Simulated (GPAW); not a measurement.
# Angle-resolved view of monolayer Bi2Te3, part 2 of 3

How far below the vacuum do the levels of monolayer Bi2Te3 lie, and where along the normal do they sit? Spin–orbit coupling is left out of the bands unless a step names it.

GPAW 26.7.0; DFT, PBEsol, PAW datasets of GPAW, plane waves, scalar-relativistic.

So far: Set-up; The crystal that the slab is cut from.

## Step 3: Relaxation

System of this step: Bi2Te3. The cell holds 5 atoms: 3 Te and 2 Bi. Cell: a = 4.386 Å, b = 4.386 Å, c = 22.553 Å, α = 90.0°, β = 90.0°, γ = 120.0°. It derives from Bi2Te3. How the cell was made: sheets cut from a layered crystal; 1 sheet. Regions: L1, 1 atom (1 Te); L2, 1 atom (1 Bi); L3, 1 atom (1 Te); rest, 2 atoms (1 Bi and 1 Te). Vacuum lies along c.

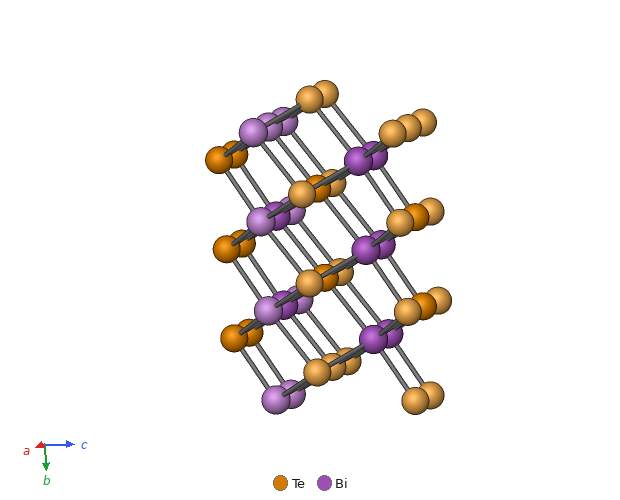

The cell of this step (tellurium orange, bismuth purple). 1×2×1 cells are drawn. Some periodic images of atoms are drawn too.

Levels and vacuum steps follow bond lengths, so the atoms are relaxed first.

run.py reads:

```python
import json
import numpy as np
from ase import Atoms
from ase.parallel import paropen
from gpaw import GPAW, PW, FermiDirac, Mixer, MixerDif, setup_paths
from ase.constraints import FixAtoms
from ase.optimize import BFGS

setup_paths.insert(0, '.')
atoms = Atoms(['Te', 'Bi', 'Te', 'Bi', 'Te'],
              cell=[[4.386, 0.0, 0.0], [-2.193, 3.798387, 0.0], [0.0, 0.0, 22.55309]],
              scaled_positions=[[0.333333, 0.666667, 0.667451], [0.0, 0.0, 0.590149], [0.666667, 0.333333, 0.5], [0.333333, 0.666667, 0.409851], [0.0, 0.0, 0.332549]],
              pbc=(True, True, True))
params = dict(mode=PW(420),
              xc='PBEsol',
              kpts={'size': (6, 6, 1), 'gamma': True},
              occupations=FermiDirac(0.02),
              nbands=-8,
              maxiter=200,
              txt='gs.txt',
              mixer=Mixer(0.05, 8, 80))
atoms.calc = calc = GPAW(**params)
opt = BFGS(atoms, trajectory='relax.traj', logfile='relax.log')
done = opt.run(fmax=0.03, steps=45)
atoms.get_potential_energy()
ef = calc.get_fermi_level()
nk, ns = len(calc.get_ibz_k_points()), calc.get_number_of_spins()
out = dict(free=atoms.get_potential_energy(force_consistent=True), ef=ef, nel=calc.get_number_of_electrons(), cell=atoms.cell[:], frac=atoms.get_scaled_positions(wrap=False),
           eig=[[calc.get_eigenvalues(k, s) for k in range(nk)] for s in range(ns)], forces=atoms.get_forces(apply_constraint=False), done=bool(done))
out['v'] = calc.get_electrostatic_potential().mean(axis=(0, 1))
with paropen('out.json', 'w') as f:
    json.dump(out, f, default=lambda a: a.tolist())
```

Launch:

```bash
gpaw-setup -f PBEsol Te > setup.log
gpaw-setup -f PBEsol Bi > setup.log
OMP_NUM_THREADS=1 mpirun -n 4 gpaw python run.py > run.log
```

Numbers of over 12 decimals in the logs are rounded to 6 here.

Output:

```text
__  _  _
 | _ |_)|_||  |
 |__||  | ||/\| - 26.7.0

units:  Angstrom and eV
cores:  4
OpenMP: True

Versions:

Paths:

Git-hashes:

OMP_NUM_THREADS: 1

Environment variables:
  GPAW_CPUPY:          False
  GPAW_DEBUG:          False
  GPAW_MPI_BACKEND:    cgpaw
  GPAW_MPI_OPTIONS:    None
  GPAW_NO_C_EXTENSION: False
  GPAW_NO_GPU_MPI:     False
  GPAW_TRACE:          False
  GPAW_USE_GPUS:       False

Input parameters:
  mode=PW(ecut=420.0),
  kpts=MonkhorstPack(size=(6, 6, 1), gamma=True),
  maxiter=200,
  mixer=Pulay(name='pulay', nmaxold=8, beta=0.05, weight=80, sigma=0.015, g_ss=None),
  nbands=-8,
  occupations=Occupations(name='fermi-dirac', width=0.02, fixmagmom=False),
  xc=XC(name='PBEsol')

Diagonalizing LCAO Hamiltonian
Converting LCAO to pw mode

         Te

       Bi

             Te

         Bi

       Te

Atoms  # Å, Bohr magnetons
|   | symbol |         x |        y |         z |    initial magnetic moments |
|---|--------|-----------|----------|-----------|-----------------------------|
| 0 |     Te | -0.000002 | 2.532259 | 15.053082 | ( 0.0000,  0.0000,  0.0000) |
| 1 |     Bi |  0.000000 | 0.000000 | 13.309684 | ( 0.0000,  0.0000,  0.0000) |
| 2 |     Te |  2.193002 | 1.266128 | 11.276545 | ( 0.0000,  0.0000,  0.0000) |
| 3 |     Bi | -0.000002 | 2.532259 |  9.243406 | ( 0.0000,  0.0000,  0.0000) |
| 4 |     Te |  0.000000 | 0.000000 |  7.500008 | ( 0.0000,  0.0000,  0.0000) |

Unit cell  # Å
| periodic |         x |        y |         z |   lengths |     angles |
|----------|-----------|----------|-----------|-----------|------------|
|      yes |  4.386000 | 0.000000 |  0.000000 |  4.386000 |  90.000000 |
|      yes | -2.193000 | 3.798387 |  0.000000 |  4.386000 |  90.000000 |
|      yes |  0.000000 | 0.000000 | 22.553090 | 22.553090 | 120.000003 |

Number of symmetries: 1
Symmetry operations  # r_c * U_cc + t_c -> r_c
|   | kind |            matrix            |
|---|------|------------------------------|
| 0 |  E   |  1, 0, 0,  0, 1, 0,  0, 0, 1 |

BZ-sampling:
  Number of BZ points: 36
  Number of IBZ points: 20

  Monkhorst-Pack size: [6, 6, 1]
  Monkhorst-Pack shift: [0.083333, 0.083333, 0.0]

K-points  # in reciprocal-cell coordinates
|     |                                coordinates |     weight |
|-----|--------------------------------------------|------------|
|   0 | (  0.00000000,   0.00000000,   0.00000000) | 0.02777778 |
|   1 | (  0.00000000,   0.16666667,   0.00000000) | 0.05555556 |
|   2 | (  0.00000000,   0.33333333,   0.00000000) | 0.05555556 |
|   3 | (  0.00000000,   0.50000000,   0.00000000) | 0.02777778 |
|   4 | (  0.16666667,  -0.33333333,   0.00000000) | 0.05555556 |
|   5 | (  0.16666667,  -0.16666667,   0.00000000) | 0.05555556 |
|   6 | (  0.16666667,   0.00000000,   0.00000000) | 0.05555556 |
|   7 | (  0.16666667,   0.16666667,   0.00000000) | 0.05555556 |
|   8 | (  0.16666667,   0.33333333,   0.00000000) | 0.05555556 |
|   9 | (  0.16666667,   0.50000000,   0.00000000) | 0.05555556 |
| ... |                                            |            |
|  19 | (  0.50000000,   0.50000000,   0.00000000) | 0.02777778 |

Plane wave coefficients: 7437
Cutoff: 420.0 eV

Spin-components: 1 (collinear spins)
Bands:           32
Projectors:      27
Spin-degeneracy: 2
Datatype:        complex128

  Storage: CPU
  Wave functions: 76_154_880 bytes (19_038_720 per core)
  Projectors: 59_496_000 bytes (14_874_000 per core)

Parallelization:
  kpt:    4
  domain: 1
  band:   1

Density:
  Valence electrons: 48.0
  Components: 1
  Grid points: [ 21  21 108]
  Charge: 0.0  # |e|

Potential:
  Grid points: [ 21  21 108]

species:
  Te:
    name:    Tellurium
    Z:       52.0
    valence: 6
    core:    46
    charge:  0.0  # [|e|]
    compensation charges:
      type: gauss
      rc: 0.36  # [Å]
      lmax: 2
    cutoffs:
      filter: 2.09  # [Å]
      core: 3.17  # [Å]
    projectors
    | kind |    occ | energy [eV] | rcut [Å] |
    |------|--------|-------------|----------|
    |   5s |  2.000 |     -15.132 |    1.180 |
    |   5p |  4.000 |      -5.970 |    1.196 |
    |    s |        |      12.080 |    1.180 |
    |    p |        |      21.241 |    1.196 |
    |    d |        |       0.000 |    1.238 |

    Using partial waves for Te as LCAO basis

  Bi:
    name:    Bismuth
    Z:       83.0
    valence: 15
    core:    68
    charge:  0.0  # [|e|]
    compensation charges:
      type: gauss
      rc: 0.38  # [Å]
      lmax: 2
    cutoffs:
      filter: 2.23  # [Å]
      core: 2.33  # [Å]
    projectors
    | kind |    occ | energy [eV] | rcut [Å] |
    |------|--------|-------------|----------|
    |   6s |  2.000 |     -14.443 |    1.286 |
    |   6p |  3.000 |      -4.606 |    1.275 |
    |   5d | 10.000 |     -27.097 |    1.349 |
    |    s |        |      12.769 |    1.286 |
    |    p |        |      22.605 |    1.275 |
    |    d |        |       0.114 |    1.349 |

    Using partial waves for Bi as LCAO basis

Reference energy: -1723523.518190  # eV

eigensolver:
  PPCG
  Converge bands: occupied
  niter=2

density mixing:
  Pulay-Mixer
  Linear mixing parameters: 0.05
  Old densities: 8
  Fourier metric: weight=80, sigma=0.015

occupation numbers:
  Fermi-Dirac:
    width: 0.0200  # eV

poisson solver:
  ecut: 3360.0  # eV

xc functional:
  name: PBEsol with 2 nearest neighbor stencil

Initialization done in: 1.565 s

convergence criteria:
- Maximum [total energy] change in last 3 cyles: 0.0005 eV / valence electron
- Maximum integral of absolute [dens]ity change: 0.0001 electrons / valence electron
- Maximum integral of absolute [eigenst]ate change: 4e-08 eV^2 / valence electron
maximum number of iterations: 200

SCF iterations
|iter     |     time |      energy | eigst |  dens |
|---------|----------|-------------|-------|-------|
|iter:   1|       0s |  -22.067778 | -0.37 |       |
|iter:   2|       1s |  -21.989562 | -2.03 | -1.31 |
|iter:   3|       2s |  -21.844538 | -2.93 | -1.37 |
|iter:   4|       3s |  -21.785814 | -2.97 | -1.51 |
|iter:   5|       3s |  -21.785249 | -3.97 | -1.76 |
|iter:   6|       4s |  -21.783702c| -3.44 | -1.80 |
|iter:   7|       5s |  -21.783794c| -4.62 | -2.43 |
|iter:   8|       6s |  -21.783461c| -4.41 | -2.56 |
|iter:   9|       6s |  -21.783477c| -5.66 | -3.34 |
|iter:  10|       7s |  -21.783503c| -6.39 | -3.38 |
|iter:  11|       8s |  -21.783601c| -5.44 | -3.43 |
|iter:  12|       9s |  -21.783600c| -6.70 | -4.09c|
|iter:  13|       9s |  -21.783604c| -6.73 | -4.14c|
|iter:  14|      10s |  -21.783604c| -7.35 | -4.43c|
[...]
|iter:   7|      46s |  -21.798356c| -7.46c| -3.98 |
|iter:   8|      47s |  -21.798356c| -7.97c| -4.31c|

Converged in 8 steps
SCF loop duration: 5.648 s (0.706 s/step)
Energy contributions relative to reference atoms: (reference = -1723523.518190)

Energy contributions:
  Kinetic:          51.516992
  Coulomb:         -50.709974
  Zero:             -2.497322
  External:          0.000000
  Xc:              -20.108052
  Entropy:          -0.000000
  Spinorbit:         0.000000
  ----------------------------
  Free energy:     -21.798356
  Extrapolated:    -21.798356

dipole moment: (34.353608, -0.059317, -0.003585)  # |e|*Ang

Fermi level: -0.195
Eigenvalues  # (at kpt = [0.000, 0.000, 0.000])
| band index |      eig [eV] | occ [0-2] |
|------------|---------------|-----------|
[...]
|        ... |               |           |
[...]
Gap: 0.905 eV
Transition (v -> c):
  (s=0, k=1, n=23, [0.00, 0.17, 0.00]) -> (s=0, k=0, n=24, [0.00, 0.00, 0.00])
Direct/indirect transitions are different
Direct gap: 1.228 eV
Transition at: (s=0, k=0, n=23, [0.00, 0.00, 0.00])

Forces  # eV/Ang
|        x |        y |        z |
|----------|----------|----------|
[...]
Force computation time: 0.081  # s

         Te

       Bi

             Te

         Bi

       Te

Atoms  # Å, Bohr magnetons
|   | symbol |         x |         y |         z |    initial magnetic moments |
|---|--------|-----------|-----------|-----------|-----------------------------|
| 0 |     Te |  0.000001 |  2.532256 | 14.951359 | ( 0.0000,  0.0000,  0.0000) |
| 1 |     Bi | -0.000001 | -0.000000 | 13.258054 | ( 0.0000,  0.0000,  0.0000) |
| 2 |     Te |  2.192996 |  1.266132 | 11.276513 | ( 0.0000,  0.0000,  0.0000) |
| 3 |     Bi |  0.000001 |  2.532257 |  9.295158 | ( 0.0000,  0.0000,  0.0000) |
| 4 |     Te | -0.000000 |  0.000000 |  7.601630 | ( 0.0000,  0.0000,  0.0000) |

Unit cell  # Å
| periodic |         x |        y |         z |   lengths |     angles |
|----------|-----------|----------|-----------|-----------|------------|
|      yes |  4.386000 | 0.000000 |  0.000000 |  4.386000 |  90.000000 |
|      yes | -2.193000 | 3.798387 |  0.000000 |  4.386000 |  90.000000 |
|      yes |  0.000000 | 0.000000 | 22.553090 | 22.553090 | 120.000003 |

Initialization done in: 0.192 s

convergence criteria:
- Maximum [total energy] change in last 3 cyles: 0.0005 eV / valence electron
- Maximum integral of absolute [dens]ity change: 0.0001 electrons / valence electron
- Maximum integral of absolute [eigenst]ate change: 4e-08 eV^2 / valence electron
maximum number of iterations: 200

SCF iterations
|iter     |     time |      energy | eigst |  dens |
|---------|----------|-------------|-------|-------|
|iter:   1|      47s |  -21.806288c| -2.13 |       |
[...]
|iter:   9|      54s |  -21.797654c| -6.85 | -3.66 |
|iter:  10|      54s |  -21.797654c| -7.80c| -4.31c|

Converged in 10 steps
SCF loop duration: 7.556 s (0.756 s/step)
Energy contributions relative to reference atoms: (reference = -1723523.518190)

Energy contributions:
  Kinetic:          55.017222
  Coulomb:         -53.624912
  Zero:             -2.499303
  External:          0.000000
  Xc:              -20.690660
  Entropy:          -0.000000
  Spinorbit:         0.000000
  ----------------------------
  Free energy:     -21.797654
  Extrapolated:    -21.797654

dipole moment: (34.358136, -0.058747, -0.001417)  # |e|*Ang

Fermi level: -0.227
Eigenvalues  # (at kpt = [0.000, 0.000, 0.000])
| band index |      eig [eV] | occ [0-2] |
|------------|---------------|-----------|
[...]
|        ... |               |           |
[...]
Gap: 0.854 eV
Transition (v -> c):
  (s=0, k=1, n=23, [0.00, 0.17, 0.00]) -> (s=0, k=0, n=24, [0.00, 0.00, 0.00])
Direct/indirect transitions are different
Direct gap: 1.235 eV
Transition at: (s=0, k=0, n=23, [0.00, 0.00, 0.00])

Forces  # eV/Ang
|        x |        y |        z |
|----------|----------|----------|
[...]
|  0.00002 | -0.00001 |  0.00093 |  # Te   2
| -0.00001 |  0.00000 | -0.05017 |  # Bi   3
| -0.00000 |  0.00000 | -0.03232 |  # Te   4

Force computation time: 0.080  # s

         Te

       Bi

             Te

         Bi

       Te

Atoms  # Å, Bohr magnetons
|   | symbol |         x |         y |         z |    initial magnetic moments |
|---|--------|-----------|-----------|-----------|-----------------------------|
| 0 |     Te |  0.000000 |  2.532257 | 14.976233 | ( 0.0000,  0.0000,  0.0000) |
| 1 |     Bi | -0.000001 | -0.000000 | 13.277971 | ( 0.0000,  0.0000,  0.0000) |
| 2 |     Te |  2.192997 |  1.266130 | 11.276521 | ( 0.0000,  0.0000,  0.0000) |
| 3 |     Bi | -0.000000 |  2.532258 |  9.275182 | ( 0.0000,  0.0000,  0.0000) |
| 4 |     Te | -0.000000 |  0.000000 |  7.576800 | ( 0.0000,  0.0000,  0.0000) |

Unit cell  # Å
| periodic |         x |        y |         z |   lengths |     angles |
|----------|-----------|----------|-----------|-----------|------------|
|      yes |  4.386000 | 0.000000 |  0.000000 |  4.386000 |  90.000000 |
|      yes | -2.193000 | 3.798387 |  0.000000 |  4.386000 |  90.000000 |
|      yes |  0.000000 | 0.000000 | 22.553090 | 22.553090 | 120.000003 |

Initialization done in: 0.191 s

convergence criteria:
- Maximum [total energy] change in last 3 cyles: 0.0005 eV / valence electron
- Maximum integral of absolute [dens]ity change: 0.0001 electrons / valence electron
- Maximum integral of absolute [eigenst]ate change: 4e-08 eV^2 / valence electron
maximum number of iterations: 200

SCF iterations
|iter     |     time |      energy | eigst |  dens |
|---------|----------|-------------|-------|-------|
|iter:   1|      55s |  -21.805421c| -2.69 |       |
|iter:   2|      56s |  -21.803062c| -4.27 | -2.56 |
|iter:   3|      57s |  -21.801537c| -5.12 | -2.72 |
|iter:   4|      58s |  -21.800148c| -4.75 | -2.82 |
|iter:   5|      58s |  -21.800123c| -6.16 | -3.12 |
|iter:   6|      59s |  -21.800000c| -5.93 | -3.18 |
|iter:   7|      60s |  -21.799995c| -6.84 | -3.51 |
|iter:   8|      61s |  -21.799989c| -7.40c| -3.59 |
|iter:   9|      62s |  -21.799986c| -7.18 | -3.76 |
|iter:  10|      62s |  -21.799986c| -7.60c| -4.18c|

Converged in 10 steps
SCF loop duration: 7.593 s (0.759 s/step)
Energy contributions relative to reference atoms: (reference = -1723523.518190)

Energy contributions:
  Kinetic:          53.405175
  Coulomb:         -52.282672
  Zero:             -2.498999
  External:          0.000000
  Xc:              -20.423491
  Entropy:          -0.000000
  Spinorbit:         0.000000
  ----------------------------
  Free energy:     -21.799986
  Extrapolated:    -21.799986

dipole moment: (34.356917, -0.059077, -0.000179)  # |e|*Ang

Fermi level: -0.248
Eigenvalues  # (at kpt = [0.000, 0.000, 0.000])
| band index |      eig [eV] | occ [0-2] |
|------------|---------------|-----------|
[...]
|        ... |               |           |
[...]
|         24 |         0.193 |     0.000 |
|         25 |         0.869 |     0.000 |
|         26 |         0.869 |     0.000 |
|         27 |         1.634 |     0.000 |
|         28 |         1.894 |     0.000 |
|         29 |         1.894 |     0.000 |
|         30 |         4.248 |     0.000 |
|         31 |         4.450 |     0.000 |

Gap: 0.876 eV
Transition (v -> c):
  (s=0, k=1, n=23, [0.00, 0.17, 0.00]) -> (s=0, k=0, n=24, [0.00, 0.00, 0.00])
Direct/indirect transitions are different
Direct gap: 1.231 eV
Transition at: (s=0, k=0, n=23, [0.00, 0.00, 0.00])

Forces  # eV/Ang
|        x |        y |        z |
|----------|----------|----------|
| -0.00001 |  0.00001 | -0.00054 |  # Te   0
|  0.00000 | -0.00000 |  0.01279 |  # Bi   1
|  0.00001 | -0.00001 | -0.00090 |  # Te   2
| -0.00000 |  0.00000 | -0.01278 |  # Bi   3
| -0.00000 | -0.00000 |  0.00262 |  # Te   4

Force computation time: 0.081  # s
```

Wall time 66 s (4 MPI ranks of AMD EPYC 9R45, shared host); 4.4 min of CPU time.

The steps of the relaxation:

```
step  energy less that of the first step (eV)  largest force (eV/Å)
   1                                   0.0000                0.2787
   2                                  -0.0026                0.2410
   3                                  -0.0095                0.1087
   4                                  -0.0099                0.1464
   5                                  -0.0106                0.1309
   6                                  -0.0132                0.0764
   7                                  -0.0148                0.0851
   8                                  -0.0141                0.0502
   9                                  -0.0164                0.0128
```

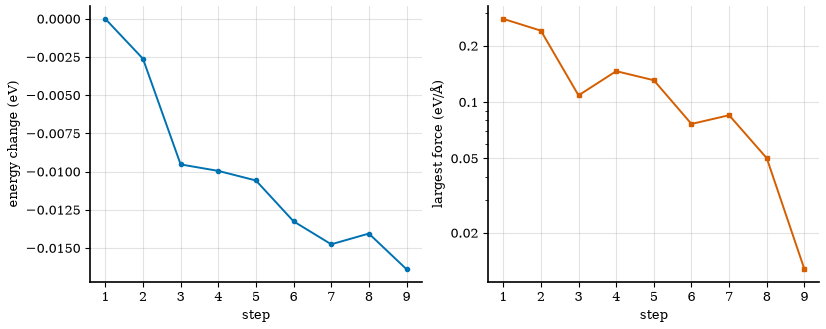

Energy and largest force along the relaxation.

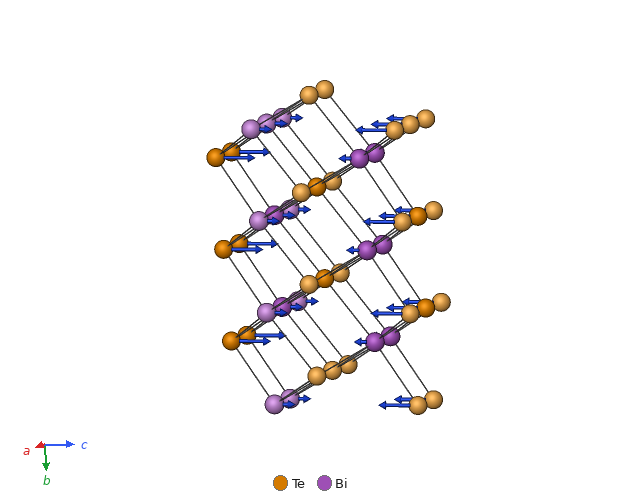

Displacements in the relaxation, exaggerated; the longest in the cell stands for 0.08 Å. 1×2×1 cells are drawn. Some periodic images of atoms are drawn too.

The atoms that moved most (Å):

```
atom     dx     dy      dz  length
 Te1  0.000  0.000  -0.077   0.077
 Te5  0.000  0.000   0.077   0.077
 Bi4  0.000  0.000   0.032   0.032
 Bi2  0.000  0.000  -0.032   0.032
```

Final coordinates:

```xyz
5
Lattice="4.3860 0.0000 0.0000 -2.1930 3.7984 0.0000 0.0000 0.0000 22.5531" Properties=species:S:1:pos:R:3
Te    0.0000    2.5323   14.9762
Bi    0.0000    0.0000   13.2780
Te    2.1930    1.2661   11.2765
Bi    0.0000    2.5323    9.2752
Te    0.0000    0.0000    7.5768
```

This step gave:

```yaml
free_energy: -21.80 eV
fermi_energy: -0.2478 eV
gap_on_the_k_mesh: 0.8761 eV
ionisation_potential_upper_face: 5.498 eV
upper_vacuum_level_less_the_lowest_empty_level_kohn_sham_affinity: 4.622 eV
ionisation_potential_lower_face: 5.498 eV
```

The relaxation ends 3.3 meV an atom lower, with a reported largest force of 0.013 eV/Å.

(Part 2 of 3 ends here.)

[Logs are printed without paths, hosts, clocks, repeated set-up lines and the standing remarks that a program may print on its own settings, such as how far it seeks lower states.]

[Hosts, paths, dates, database ids (printed as entryN), source tags and the programs' standing remarks are cut or masked in the printed files.]

[Maps of the electrostatic potential energy from the unnamed code leave out the sawtooth potential of an applied field or a dipole correction, so their vacuum need not be flat; work functions include it.]
